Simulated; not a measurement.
The W²⁺ ion in the configuration [Xe] 4f14 5d4 (high spin). Method: scalar-relativistic Kohn-Sham, LDA (Slater exchange, Perdew-Wang correlation), spin-polarised, spherical densities, finite nucleus; computed with the in-house radial solver.

```
Z 74
configuration [Xe] 4f14 5d4
relativity scalar-relativistic
functional lda,pw
spin polarised
nucleus finite rms 5.3658 fm
c 137.035999084
```

Launched within a batch that task.json describes:
```bash
python run_ks.py task.json out
```

Wanted: the radial probability densities P² of 5d up, 5s up and 4f up.

4f up: outer maximum at 0.428 bohr, ⟨r⟩ = 0.610 bohr, 0 nodes, eigenvalue −49.6 eV; 5s up: outer maximum at 0.963 bohr, ⟨r⟩ = 1.07 bohr, 4 nodes, eigenvalue −96.0 eV; 5d up: outer maximum at 1.48 bohr, ⟨r⟩ = 1.87 bohr, 2 nodes, eigenvalue −21.1 eV.

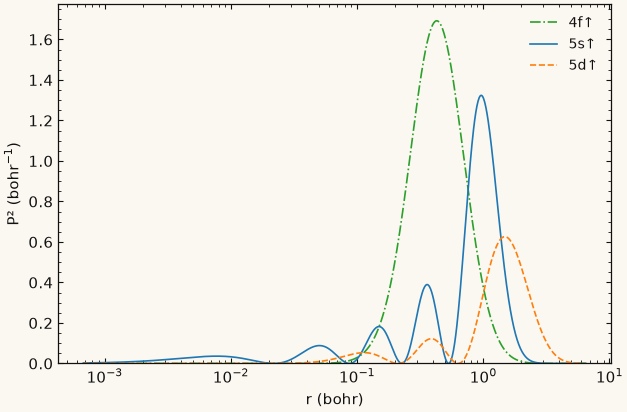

Cost: the run behind this needed 0.25 s of wall time on one thread (processor not recorded).
